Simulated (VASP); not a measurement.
# EuAl2Si2: magnetic orders, part 2 of 3

Wanted: the lowest of several collinear orders of EuAl2Si2. The start is a cell from a database of measured crystal structures.

VASP 6.6.1, plane waves and PAW; the level of theory is named at each step.

So far. Step 2 (Magnetic order, 5 atoms, start order ferro): The largest moment at the end is 6.71 μB, and the moments of the cell sum to 7.01 μB.

## Step 3: Magnetic order, 10 atoms, start order antiferro q=(0,1/2,0)

This step: PBE, DFT+U (Eu f 6 eV), spin-polarised, from moments of both signs; plane waves and PAW (Eu, Al, Si) (VASP 6.6.1).

System of this step: EuAl2Si2. Symmetry: P-3m1, No. 164, trigonal system. Conventional cell: a = 4.181 Å, b = 4.181 Å, c = 7.259 Å, α = 90.00°, β = 90.00°, γ = 120.00°. Nearest to Eu lie 6 Si at 3.07 Å. Nearest to Al lie 4 Si at 2.54 to 2.67 Å. Si has 4 Al at 2.54 to 2.67 Å and 3 Eu at 3.07 Å nearest. Farther neighbours are not listed.

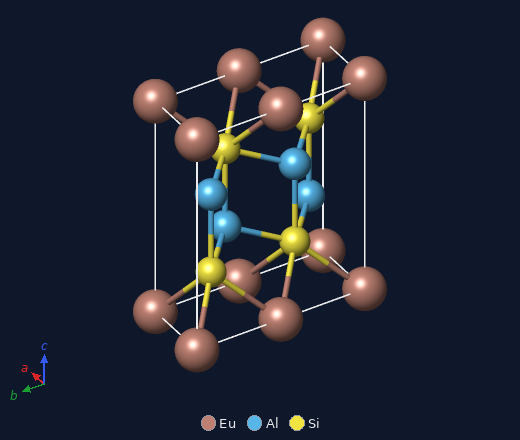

The cell of this step (europium pink, aluminium blue, silicon yellow). Bonds to atoms that aren't drawn are left out. Some periodic images of atoms are drawn too.

Input file INCAR:

```
SYSTEM = EuAl2Si2
PREC = Accurate
ENCUT = 420
EDIFF = 1E-06
NELM = 150
ISMEAR = -1
SIGMA = 0.1
LREAL = .FALSE.
ALGO = Normal
GGA = PE
NBANDS = 43
ISPIN = 2
MAGMOM = 7 -7 0 0 0 0 0 0 0 0
LDAU = .TRUE.
LDAUTYPE = 2
LDAUL = 3 -1 -1
LDAUU = 6 0 0
LDAUJ = 0 0 0
LDAUPRINT = 1
LASPH = .TRUE.
LMAXMIX = 6
AMIX = 0.2
BMIX = 1E-04
AMIX_MAG = 0.8
BMIX_MAG = 1E-04
LORBIT = 11
LWAVE = .FALSE.
LCHARG = .TRUE.
KPAR = 4
```

Input file POSCAR:

```
EuAl2Si2
1.0
    4.1810000000      0.0000000000      0.0000000000
   -4.1810000000      7.2417044264      0.0000000000
    0.0000000000      0.0000000000      7.2590000000
Eu Al Si
2 4 4
Direct
    0.0000000000      0.0000000000      0.0000000000
    0.0000000000      0.5000000000      0.0000000000
    0.3333333333      0.3333333334      0.6298000000
    0.3333333333      0.8333333333      0.6298000000
    0.6666666667      0.1666666666      0.3702000000
    0.6666666667      0.6666666666      0.3702000000
    0.3333333333      0.3333333334      0.2617000000
    0.3333333333      0.8333333333      0.2617000000
    0.6666666667      0.1666666666      0.7383000000
    0.6666666667      0.6666666666      0.7383000000
```

Input file KPOINTS:

```
Automatic mesh
0
Gamma
12 6 6
0 0 0
```

Potentials, in the order of the species: Eu, Al and Si (PBE family, release 64).

Command:

```console
$ mpirun -np 4 vasp_std
```

What it wrote:

```text
[banner, memory and clock lines left out]
running    4 mpi-ranks, on    1 nodes
 distrk:  each k-point on    1 cores,    4 groups
 distr:  one band on    1 cores,    1 groups

 POSCAR found type information on POSCAR EuAlSi
 POSCAR found :  3 types and      10 ions
 LDA part: xc-table for (Slater+PW92), standard interpolation
 POSCAR, INCAR and KPOINTS ok, starting setup
 FFT: planning ... GRIDC
 FFT: planning ... GRID_SOFT
 FFT: planning ... GRID
 WAVECAR not read
 entering main loop
       N       E                     dE             d eps       ncg     rms          rms(c)
DAV:   1     0.473029322006E+03    0.47303E+03   -0.18392E+04 29688   0.352E+03
DAV:   2     0.830943432260E+02   -0.38993E+03   -0.35462E+03 34458   0.496E+02
DAV:   3    -0.357155167854E+02   -0.11881E+03   -0.11504E+03 35588   0.224E+02
DAV:   4    -0.479073010702E+02   -0.12192E+02   -0.12072E+02 42708   0.739E+01
DAV:   5    -0.497461624243E+02   -0.18389E+01   -0.18330E+01 44718   0.256E+01    0.524E+01
DAV:   6    -0.612666866654E+02   -0.11521E+02   -0.43552E+00 44352   0.354E+01    0.283E+01
DAV:   7    -0.613162973251E+02   -0.49611E-01   -0.38493E+00 45688   0.395E+01    0.204E+01
DAV:   8    -0.613205313596E+02   -0.42340E-02   -0.50492E-01 42896   0.952E+00    0.131E+01
DAV:   9    -0.613099457225E+02    0.10586E-01   -0.22199E-01 43536   0.429E+00    0.871E+00
DAV:  10    -0.613199596494E+02   -0.10014E-01   -0.74096E-02 41464   0.179E+00    0.358E+00
DAV:  11    -0.613142142974E+02    0.57454E-02   -0.32276E-02 39776   0.427E+00    0.236E+00
DAV:  12    -0.613152005773E+02   -0.98628E-03   -0.13958E-02 42528   0.111E+00    0.256E+00
DAV:  13    -0.613155636498E+02   -0.36307E-03   -0.35561E-03 36504   0.255E-01    0.237E+00
DAV:  14    -0.613159564802E+02   -0.39283E-03   -0.11255E-03 42248   0.575E-01    0.352E+00
DAV:  15    -0.613160795044E+02   -0.12302E-03   -0.16103E-03 41314   0.628E-01    0.470E+00
DAV:  16    -0.613159437329E+02    0.13577E-03   -0.12323E-03 43200   0.551E-01    0.278E+00
DAV:  17    -0.613160049957E+02   -0.61263E-04   -0.21815E-03 37440   0.156E+00    0.161E+00
DAV:  18    -0.613158964498E+02    0.10855E-03   -0.68954E-04 44512   0.541E-01    0.233E+00
DAV:  19    -0.613157813481E+02    0.11510E-03   -0.55110E-04 44466   0.285E-01    0.127E+00
DAV:  20    -0.613157800687E+02    0.12794E-05   -0.91372E-05 44816   0.173E-01    0.660E-01
DAV:  21    -0.613157810632E+02   -0.99445E-06   -0.39609E-05 40536   0.214E-01    0.732E-02
DAV:  22    -0.613157906131E+02   -0.95499E-05   -0.10402E-04 39896   0.295E-02    0.492E-02
DAV:  23    -0.613157918412E+02   -0.12281E-05   -0.12914E-05 30232   0.186E-02    0.406E-02
DAV:  24    -0.613157920794E+02   -0.23813E-06   -0.14935E-06 17840   0.180E-02
   1 F= -.61315792E+02 E0= -.61291616E+02  d E =-.483520E-01  mag=     0.0000
```

It took 24 min on 4 MPI ranks of AMD EPYC 7R43, shared host; peak memory 5.3 GiB.

From OUTCAR (step 3):

```text
  LATTYP: Found a simple orthorhombic cell.
 ALAT       =     4.1810000000
 B/A-ratio  =     1.7320508076
 C/A-ratio  =     1.7361875149

 Subroutine GETGRP returns: Found  4 space group operations
 (whereof  4 operations were pure point group operations)

The static configuration has the point symmetry C_2h.

 Found    134 irreducible k-points:

   k-points           NKPTS =    134   k-points in BZ     NKDIM =    134   number of bands    NBANDS=     43

   dimension x,y,z NGX =    28 NGY =   56 NGZ =   50
   dimension x,y,z NGXF=    56 NGYF=  112 NGZF=  100

   ENCUT  =  420.0 eV  30.87 Ry    5.56 a.u.   6.99 13.97 12.13*2*pi/ulx,y,z

   NELECT =      62.0000    total number of electrons

atom =   1  type =  1  l = 3

 onsite density matrix

spin component  1

  0.9698 -0.0000 -0.0002 -0.0028  0.0000  0.0001 -0.0000
 -0.0000  0.9679  0.0000  0.0000  0.0040 -0.0000 -0.0004
 -0.0002  0.0000  0.9692 -0.0001 -0.0000  0.0033  0.0000
 -0.0028  0.0000 -0.0001  0.9722 -0.0000 -0.0000  0.0000
  0.0000  0.0040 -0.0000 -0.0000  0.9683  0.0000  0.0005
  0.0001 -0.0000  0.0033 -0.0000  0.0000  0.9683 -0.0000
 -0.0000 -0.0004  0.0000  0.0000  0.0005 -0.0000  0.9740

spin component  2

  0.0009  0.0000  0.0000  0.0007 -0.0000 -0.0000 -0.0000
  0.0000  0.0018 -0.0000 -0.0000 -0.0002 -0.0000  0.0000
  0.0000 -0.0000  0.0009 -0.0000  0.0000 -0.0002  0.0000
  0.0007 -0.0000 -0.0000  0.0008  0.0000 -0.0000 -0.0000
 -0.0000 -0.0002  0.0000  0.0000  0.0009 -0.0000  0.0000
 -0.0000 -0.0000 -0.0002 -0.0000 -0.0000  0.0018  0.0000
 -0.0000  0.0000  0.0000 -0.0000  0.0000  0.0000  0.0006

 occupancies and eigenvectors

  o =  0.0002  v =  0.0000  0.0000  0.0000  0.0000  0.0000  0.0000  0.0000  0.6901 -0.0000 -0.0103 -0.7236  0.0000  0.0002 -0.0000      0.0000  0.0000  0.0000  0.0000  0.0000  0.0000  0.0000  0.0000  0.0000  0.0000  0.0000  0.0000  0.0000  0.0000
  o =  0.0006  v =  0.0000  0.0000  0.0000  0.0000  0.0000  0.0000  0.0000  0.0000 -0.0186 -0.0000 -0.0000 -0.0615 -0.0000  0.9979      0.0000  0.0000  0.0000  0.0000  0.0000  0.0000  0.0000  0.0000  0.0000  0.0000  0.0000  0.0000  0.0000  0.0000
  o =  0.0009  v =  0.0000  0.0000  0.0000  0.0000  0.0000  0.0000  0.0000  0.0000  0.2411 -0.0000  0.0000  0.9684 -0.0000  0.0642      0.0000  0.0000  0.0000  0.0000  0.0000  0.0000  0.0000  0.0000  0.0000  0.0000  0.0000  0.0000  0.0000  0.0000
  o =  0.0009  v =  0.0000  0.0000  0.0000  0.0000  0.0000  0.0000  0.0000 -0.0127 -0.0000 -0.9759  0.0017 -0.0000 -0.2178 -0.0000      0.0000  0.0000  0.0000  0.0000  0.0000  0.0000  0.0000  0.0000  0.0000  0.0000  0.0000  0.0000  0.0000  0.0000
  o =  0.0016  v =  0.0000  0.0000  0.0000  0.0000  0.0000  0.0000  0.0000  0.7210  0.0000 -0.0256  0.6881 -0.0000  0.0779 -0.0000      0.0000  0.0000  0.0000  0.0000  0.0000  0.0000  0.0000  0.0000  0.0000  0.0000  0.0000  0.0000  0.0000  0.0000
  o =  0.0019  v =  0.0000  0.0000  0.0000  0.0000  0.0000  0.0000  0.0000 -0.0607 -0.0000 -0.2164 -0.0546  0.0000  0.9729 -0.0000      0.0000  0.0000  0.0000  0.0000  0.0000  0.0000  0.0000  0.0000  0.0000  0.0000  0.0000  0.0000  0.0000  0.0000
  o =  0.0019  v =  0.0000  0.0000  0.0000  0.0000  0.0000  0.0000  0.0000 -0.0000  0.9703 -0.0000 -0.0000 -0.2418  0.0000  0.0031      0.0000  0.0000  0.0000  0.0000  0.0000  0.0000  0.0000  0.0000  0.0000  0.0000  0.0000  0.0000  0.0000  0.0000
  o =  0.9641  v =  0.0000  0.7200 -0.0000  0.0000 -0.6911 -0.0000  0.0636  0.0000  0.0000  0.0000  0.0000  0.0000  0.0000  0.0000      0.0000  0.0000  0.0000  0.0000  0.0000  0.0000  0.0000  0.0000  0.0000  0.0000  0.0000  0.0000  0.0000  0.0000
  o =  0.9654  v = -0.0643  0.0000 -0.6544 -0.0270 -0.0000  0.7529  0.0000  0.0000  0.0000  0.0000  0.0000  0.0000  0.0000  0.0000      0.0000  0.0000  0.0000  0.0000  0.0000  0.0000  0.0000  0.0000  0.0000  0.0000  0.0000  0.0000  0.0000  0.0000
  o =  0.9679  v =  0.8320 -0.0000 -0.0320  0.5503  0.0000  0.0630 -0.0000  0.0000  0.0000  0.0000  0.0000  0.0000  0.0000  0.0000      0.0000  0.0000  0.0000  0.0000  0.0000  0.0000  0.0000  0.0000  0.0000  0.0000  0.0000  0.0000  0.0000  0.0000
  o =  0.9721  v =  0.0000  0.6939 -0.0000 -0.0000  0.7186 -0.0000 -0.0468  0.0000  0.0000  0.0000  0.0000  0.0000  0.0000  0.0000      0.0000  0.0000  0.0000  0.0000  0.0000  0.0000  0.0000  0.0000  0.0000  0.0000  0.0000  0.0000  0.0000  0.0000
  o =  0.9721  v =  0.0224 -0.0000 -0.7555 -0.0027 -0.0000 -0.6548  0.0000  0.0000  0.0000  0.0000  0.0000  0.0000  0.0000  0.0000      0.0000  0.0000  0.0000  0.0000  0.0000  0.0000  0.0000  0.0000  0.0000  0.0000  0.0000  0.0000  0.0000  0.0000
  o =  0.9741  v =  0.0000 -0.0133 -0.0000 -0.0000  0.0778 -0.0000  0.9969  0.0000  0.0000  0.0000  0.0000  0.0000  0.0000  0.0000      0.0000  0.0000  0.0000  0.0000  0.0000  0.0000  0.0000  0.0000  0.0000  0.0000  0.0000  0.0000  0.0000  0.0000
  o =  0.9741  v = -0.5506 -0.0000 -0.0026  0.8345 -0.0000 -0.0193  0.0000  0.0000  0.0000  0.0000  0.0000  0.0000  0.0000  0.0000      0.0000  0.0000  0.0000  0.0000  0.0000  0.0000  0.0000  0.0000  0.0000  0.0000  0.0000  0.0000  0.0000  0.0000

atom =   2  type =  1  l = 3

 onsite density matrix

spin component  1

  0.0009  0.0000  0.0000  0.0007  0.0000 -0.0000 -0.0000
  0.0000  0.0018 -0.0000 -0.0000 -0.0002 -0.0000  0.0000
  0.0000 -0.0000  0.0009 -0.0000  0.0000 -0.0002 -0.0000
[...]
o =  0.9721  v =  0.0000  0.0000  0.0000  0.0000  0.0000  0.0000  0.0000  0.0000  0.6939 -0.0000 -0.0000  0.7186 -0.0000 -0.0468      0.0000  0.0000  0.0000  0.0000  0.0000  0.0000  0.0000  0.0000  0.0000  0.0000  0.0000  0.0000  0.0000  0.0000
  o =  0.9721  v =  0.0000  0.0000  0.0000  0.0000  0.0000  0.0000  0.0000  0.0224 -0.0000 -0.7555 -0.0027 -0.0000 -0.6548  0.0000      0.0000  0.0000  0.0000  0.0000  0.0000  0.0000  0.0000  0.0000  0.0000  0.0000  0.0000  0.0000  0.0000  0.0000
  o =  0.9741  v =  0.0000  0.0000  0.0000  0.0000  0.0000  0.0000  0.0000  0.0000  0.0133  0.0000 -0.0000 -0.0778  0.0000 -0.9969      0.0000  0.0000  0.0000  0.0000  0.0000  0.0000  0.0000  0.0000  0.0000  0.0000  0.0000  0.0000  0.0000  0.0000
  o =  0.9741  v =  0.0000  0.0000  0.0000  0.0000  0.0000  0.0000  0.0000 -0.5506  0.0000 -0.0026  0.8345  0.0000 -0.0193 -0.0000      0.0000  0.0000  0.0000  0.0000  0.0000  0.0000  0.0000  0.0000  0.0000  0.0000  0.0000  0.0000  0.0000  0.0000

 E-fermi :   5.1448

 spin component 1
 k-point     1 :       0.0000    0.0000    0.0000
  band No.  band energies     occupation
    ...
     25       3.9841      0.99999
     26       4.0041      0.99999
     27       4.0139      0.99999
     28       4.0855      0.99997
     29       4.8848      0.93086
     30       5.3411      0.12315
     31       5.4862      0.03185
     32       5.4902      0.03065
     33       5.9727      0.00025
     34       6.1681      0.00004
    ...

 k-point     2 :       0.0833    0.0000    0.0000
  band No.  band energies     occupation
    ...
     25       3.9992      0.99999
     26       4.0063      0.99999
     27       4.0331      0.99999
     28       4.0504      0.99998
     29       4.8654      0.94233
     30       5.2467      0.26527
     31       5.3201      0.14767
     32       5.4832      0.03279
     33       6.2098      0.00002
     34       6.3654      0.00000
    ...

 k-point     3 :       0.1667   -0.0000    0.0000
  band No.  band energies     occupation
    ...
     27       4.0264      0.99999
     28       4.0540      0.99998
     29       4.2232      0.99990
     30       4.8192      0.96289
     31       4.9778      0.84160
     32       6.0210      0.00016
     33       6.5674      0.00000
     34       6.9045      0.00000
     35       7.2525      0.00000
     36       7.5036      0.00000
    ...

 k-point     4 :       0.2500   -0.0000    0.0000
  band No.  band energies     occupation
    ...
     27       4.0108      0.99999
     28       4.0599      0.99998
     29       4.1201      0.99996
     30       4.4381      0.99915
     31       4.5347      0.99776
     32       5.6040      0.01003
     33       7.2238      0.00000
     34       7.3505      0.00000
     35       7.4472      0.00000
     36       7.5196      0.00000
    ...

  Total        0.5744533      0.5962876     -2.0871398      0.0000000      0.0087936      0.0000000
  in kB        4.1876226      4.3467891    -15.2147341      0.0000000      0.0641029      0.0000000
  external PRESSURE =      -2.2267742 kB  Pullay stress =       0.0000000 kB

  energy-cutoff  :      420.00
  volume of cell :      219.78
      direct lattice vectors                 reciprocal lattice vectors
     4.181000000  0.000000000  0.000000000     0.239177230  0.138089038  0.000000000
    -4.181000000  7.241704426  0.000000000     0.000000000  0.138089038  0.000000000
     0.000000000  0.000000000  7.259000000     0.000000000  0.000000000  0.137760022

 POSITION                                       TOTAL-FORCE (eV/Angst)
 -----------------------------------------------------------------------------------
      0.00000      0.00000      0.00000         0.000000      0.000000      0.000000
     -2.09050      3.62085      0.00000        -0.000000      0.000000      0.000000
     -0.00000      2.41390      4.57172         0.000000     -0.001741     -0.111408
     -2.09050      6.03475      4.57172         0.000000     -0.001741     -0.111408
      2.09050      1.20695      2.68728        -0.000000      0.001741      0.111408
      0.00000      4.82780      2.68728        -0.000000      0.001741      0.111408
     -0.00000      2.41390      1.89968        -0.000000      0.001110      0.566183
     -2.09050      6.03475      1.89968        -0.000000      0.001110      0.566183
      2.09050      1.20695      5.35932        -0.000000     -0.001110     -0.566183
      0.00000      4.82780      5.35932        -0.000000     -0.001110     -0.566183
 -----------------------------------------------------------------------------------
    total drift:                               -0.000000      0.000000      0.000000

  FREE ENERGIE OF THE ION-ELECTRON SYSTEM (eV)
  ---------------------------------------------------
  free  energy   TOTEN  =       -61.3157920794 eV

  energy  without entropy=      -61.2674401051  energy(sigma->0) =      -61.29161609

 total charge
# of ion       s       p       d       f       tot
--------------------------------------------------
    1        2.037   5.764   0.323   6.790  14.914
    2        2.037   5.764   0.323   6.790  14.914
    3        0.399   0.353   0.000   0.000   0.751
    4        0.399   0.353   0.000   0.000   0.751
    5        0.399   0.353   0.000   0.000   0.751
    6        0.399   0.353   0.000   0.000   0.751
    7        0.775   0.933   0.000   0.000   1.707
    8        0.775   0.933   0.000   0.000   1.707
    9        0.775   0.933   0.000   0.000   1.707
   10        0.775   0.933   0.000   0.000   1.707
--------------------------------------------------
tot          8.768  16.669   0.647  13.579  39.663

 magnetization (x)
# of ion       s       p       d       f       tot
--------------------------------------------------
    1       -0.012  -0.112   0.063   6.774   6.713
    2        0.012   0.112  -0.063  -6.774  -6.713
    3        0.000  -0.001   0.000   0.000  -0.001
    4       -0.000   0.001   0.000   0.000   0.001
    5       -0.000   0.001   0.000   0.000   0.001
    6        0.000  -0.001   0.000   0.000  -0.001
    7        0.002   0.001   0.000   0.000   0.003
    8       -0.002  -0.001   0.000   0.000  -0.003
    9       -0.002  -0.001   0.000   0.000  -0.003
   10        0.002   0.001   0.000   0.000   0.003
--------------------------------------------------
tot          0.000   0.000   0.000   0.000   0.000

[... 6 further parts left out ...]
```

The magnetic state follows from one typed start and may not be the lowest.

Numbers from this step:

| Property | Result |
| --- | --- |
| electronic cycles | 24 |
| electrons | 62 |
| free energy (TOTEN) | -61.3158 eV |
| energy at zero smearing | -61.2916 eV |
| Fermi energy | 5.145 eV |

Spin moment in the PAW sphere by atom:

```csv
atom,spin moment in the PAW sphere (μB)
Eu1,6.71
Eu2,-6.71
Al3,0.00
Al4,0.00
Al5,0.00
Al6,0.00
Si7,0.00
Si8,0.00
Si9,0.00
Si10,0.00
```

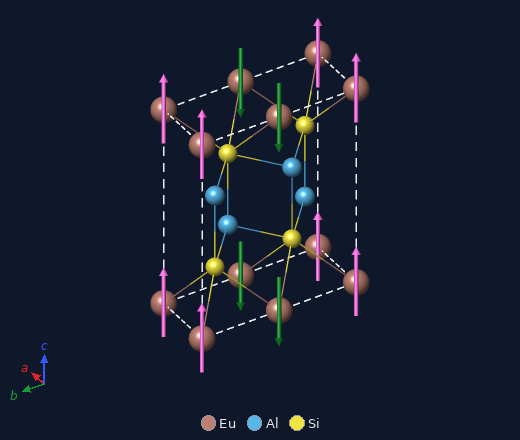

Spin moment in the PAW sphere as arrows, the longest 6.71 μB. Up and down stand for the sign. Arrows give size and sign along the axis of quantisation, drawn up and down the page. The two directions have two colours. Bonds to atoms that aren't drawn are left out. Some periodic images of atoms are drawn too.

Force by atom:

```csv
atom,x (eV/Å),y (eV/Å),z (eV/Å),size
Eu1,0.000,0.000,0.000,0.000
Eu2,0.000,0.000,0.000,0.000
Al3,0.000,-0.002,-0.111,0.111
Al4,0.000,-0.002,-0.111,0.111
Al5,0.000,0.002,0.111,0.111
Al6,0.000,0.002,0.111,0.111
Si7,0.000,0.001,0.566,0.566
Si8,0.000,0.001,0.566,0.566
Si9,0.000,-0.001,-0.566,0.566
Si10,0.000,-0.001,-0.566,0.566
```

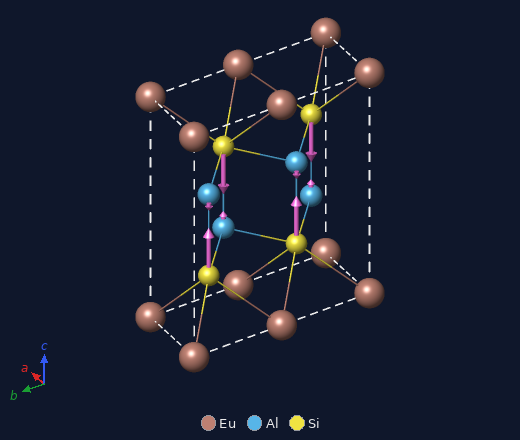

Force as arrows, the longest 0.566 eV/Å. Bonds to atoms that aren't drawn are left out. Some periodic images of atoms are drawn too.

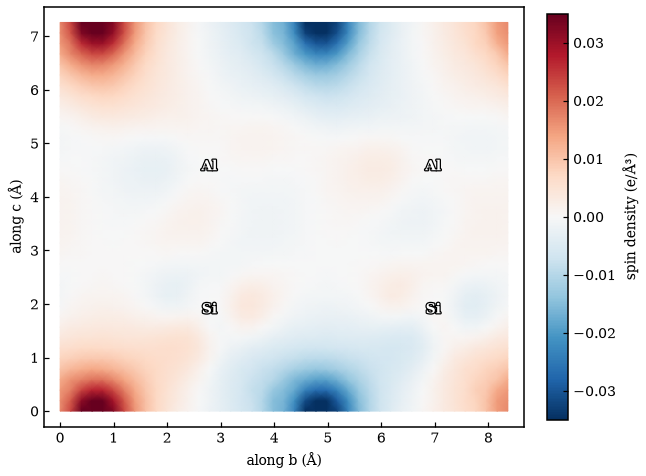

Spin density in the bc plane at fractional x = 0.333, with atoms of Al and Si within 0.2 Å of it.

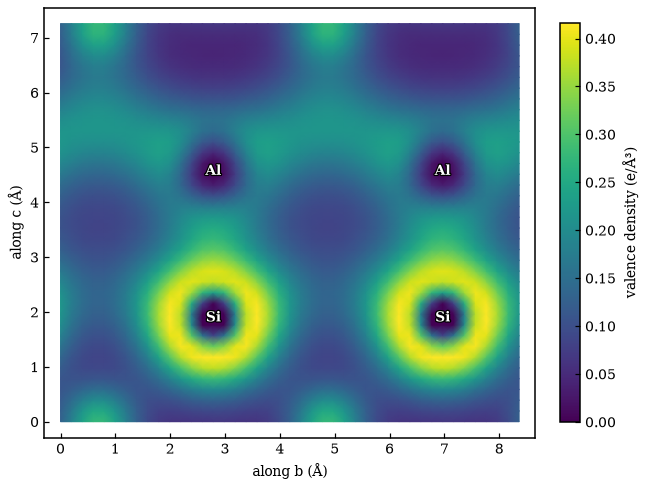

Valence density in the bc plane at fractional x = 0.333, with atoms of Al and Si within 0.2 Å of it. It is the smooth field of the valence electrons, not physical close to the nuclei.

The largest moment at the end is 6.71 μB, and the moments of the cell sum to 0.00 μB.

(Continued in part 3 of 3.)

[Lines on the potential files, build, host, timing and source positions are cut from VASP's logs without a mark.]

[Logs are printed without paths, hosts, clocks, repeated set-up lines and the standing remarks that a program may print on its own settings, such as how far it seeks lower states.]

[Hosts, paths, dates, database ids (printed as entryN), source tags and the programs' standing remarks are cut or masked in the printed files.]

[Runs that stopped without an error message from VASP are left out.]

[In band tables of VASP the shares of atoms and orbitals are scaled to a sum of 1 inside the atoms' spheres.]
